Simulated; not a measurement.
**RbEuCl3 (Pm-3m): convergence test of the plane-wave cutoff**

Aim: a convergence test of the plane-wave cutoff, for RbEuCl3 (Pm-3m), run from a script.

All numbers are computed with an electronic-structure code through its Python package. Level of theory: DFT PBEsol+U, plane waves, PAW.

## (1) Starting point

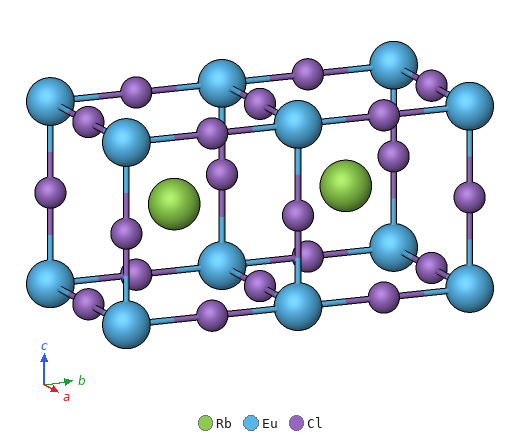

The structure that the script starts from, seen slightly off an axis (rubidium green, europium blue, chlorine purple). 1×2×1 cells are drawn. Atoms on cell faces are repeated.

POSCAR_rbeucl3, read by the script:

```text
RbEuCl3
1.0
   5.65582500    0.00000000    0.00000000
   0.00000000    5.65582500    0.00000000
   0.00000000    0.00000000    5.65582500
Rb Eu Cl
1 1 3
Direct
   0.50000000    0.50000000    0.50000000
   0.00000000    0.00000000    0.00000000
   0.50000000    0.00000000    0.00000000
   0.00000000    0.50000000    0.00000000
   0.00000000    0.00000000    0.50000000
```

## (2) Script

File ecut_rbeucl3.py:

```python
"""Cutoff test for RbEuCl3."""

import dft as az
from ase.io import read
import pandas as pd

atoms = read("POSCAR_rbeucl3", format="vasp")
system = az.Crystal.from_ase(atoms).moments(Eu=4.9)

job = (
    system.calculation()
    .kpoints(density=3.1)
    .functional("PBEsol")
    .spin("collinear")
    .hubbard("Eu", "f", u_eff=2.0)
    .occupations("fermi_dirac", width=0.15)
)

rows = []
for value in [250, 350, 450, 550, 650, 750]:
    report = job.basis(value).run(threads=1).report
    rows.append((value, report["free_energy_ev"] / len(report["lattice"]["sites"]), report["n_iterations"], report["magnetization_mub"], report["n_pw"]))

table = pd.DataFrame(rows, columns=["cutoff (eV)", "F/atom (eV)", "iterations", "moment (muB)", "plane waves"])
print(table.round(5).to_string(index=False))

# differences from the last row
for row in rows[:-1]:
    shift = 1000 * (row[1] - rows[-1][1])
    print(f"{row[0]}: {shift:+.2f} meV/atom" + ("  (within 2 meV)" if abs(shift) < 2 else ""))
```

## (3) The calls as engine input

The engine receives this input (first run):

```yaml
crystal:
  lattice:
    - [5.655825, 0.0, 0.0]
    - [0.0, 5.655825, 0.0]
    - [0.0, 0.0, 5.655825]
  atoms:
    - { symbol: Rb, position: [0.5, 0.5, 0.5] }
    - { symbol: Eu, position: [0.0, 0.0, 0.0] }
    - { symbol: Cl, position: [0.5, 0.0, 0.0] }
    - { symbol: Cl, position: [0.0, 0.5, 0.0] }
    - { symbol: Cl, position: [0.0, 0.0, 0.5] }
basis:
  ecutwfc: 250.0
kpoints:
  mp_grid:
    kspacing: 0.3225806451612903
hamiltonian:
  xc: pbesol
  hubbard:
    - { species: Eu, l: f, u_eff: 2.0 }
magnetization:
  spin_polarized: true
  per_species:
    Eu: 4.9
scf:
  occupations:
    method: fermi_dirac
    width: 0.15
```

## (4) The run

The run is started by

```console
$ python ecut_rbeucl3.py
```

Log:

```text
DeckWarning: basis.ecutwfc = 250 eV is below the records' recommended 420 eV, and the density's cutoff is lower with it unless basis.ecutrho_ratio is high enough to keep the records' density cutoff: compare with a run at a higher cutoff
DeckWarning: the search for the orbital order before the SCF starts Eu (site 1, from 0) with 5.00 μB on its 4f shell, in the place of the 4.90 μB that the input gives it: the given moment's sign is kept, and its size can only select the number of f electrons. To start from spheres of the given moment, without the search, type scf.initial_density.shell_occupations: []
DeckWarning: basis.ecutwfc = 350 eV is below the records' recommended 420 eV, and the density's cutoff is lower with it unless basis.ecutrho_ratio is high enough to keep the records' density cutoff: compare with a run at a higher cutoff
 cutoff (eV)  F/atom (eV)  iterations  moment (muB)  plane waves
         250  -3014.61989          26       6.99745         1647
         350  -3014.91508          27       6.99413         2721
         450  -3014.91729          27       6.99421         3887
         550  -3014.91799          27       6.99424         5257
         650  -3014.91805          27       6.99424         6859
         750  -3014.91812          27       6.99424         8385
250: +298.23 meV/atom
350: +3.03 meV/atom
450: +0.82 meV/atom  (within 2 meV)
550: +0.13 meV/atom  (within 2 meV)
650: +0.07 meV/atom  (within 2 meV)
```

(Warnings from the package without file and line.)

Wall time 5.5 min (1 thread of Arm Neoverse V2, shared host); peak memory 0.89 GiB.

## (5) What changed from run to run

The engine's inputs for some of the other runs:

Run 3, against run 1:

```diff
@@ -13 +13 @@
-  ecutwfc: 250.0
+  ecutwfc: 450.0
```

Run 4, against run 1:

```diff
@@ -13 +13 @@
-  ecutwfc: 250.0
+  ecutwfc: 550.0
```

Run 6, against run 1:

```diff
@@ -13 +13 @@
-  ecutwfc: 250.0
+  ecutwfc: 750.0
```

## (6) The engine's runs

From the records of these 6 runs:

```tsv
run	cutoff (eV)	energy from run 6 (meV/atom)	moment (μB/cell)	SCF cycles	CPU time (s)
1	250	298.23	7.00	26	28
2	350	3.03	6.99	27	38
3	450	0.82	6.99	27	48
4	550	0.13	6.99	27	60
5	650	0.07	6.99	27	68
6	750	0.00	6.99	27	87
```

Energies are free energies F = E - TS of the smeared occupations. 

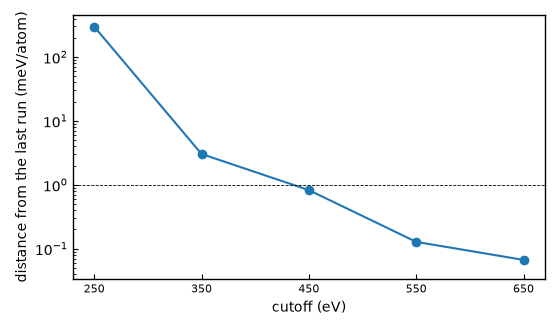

How far each run lies from the last one; the dashed line marks 1 meV/atom.

## (7) Outcome

| quantity | value |
| --- | --- |
| runs compared | 6 |
| last run but one, from the last | +0.07 meV/atom |
| within 5 meV/atom of the last run from | 350 |

In words: Runs 1, 2: each has a cutoff under the recommended one, so what rests on them isn't a property of the system. From 450 eV on it stays within 2 meV an atom of the value at 750 eV; the first row (250 eV) is off by 298.2 meV and the last but one by 0.07 meV. The energy falls steadily, as expected when plane waves are added. The last run costs about 3.1 times the first. Caveats:
- Open f shells: with a Hubbard U, without spin-orbit coupling; the state reached hangs on the start and needn't be the lowest.
- This cell is a computed structure, which may not be the phase found in nature.
- Shifts are counted from the last row, which is itself no proven limit.
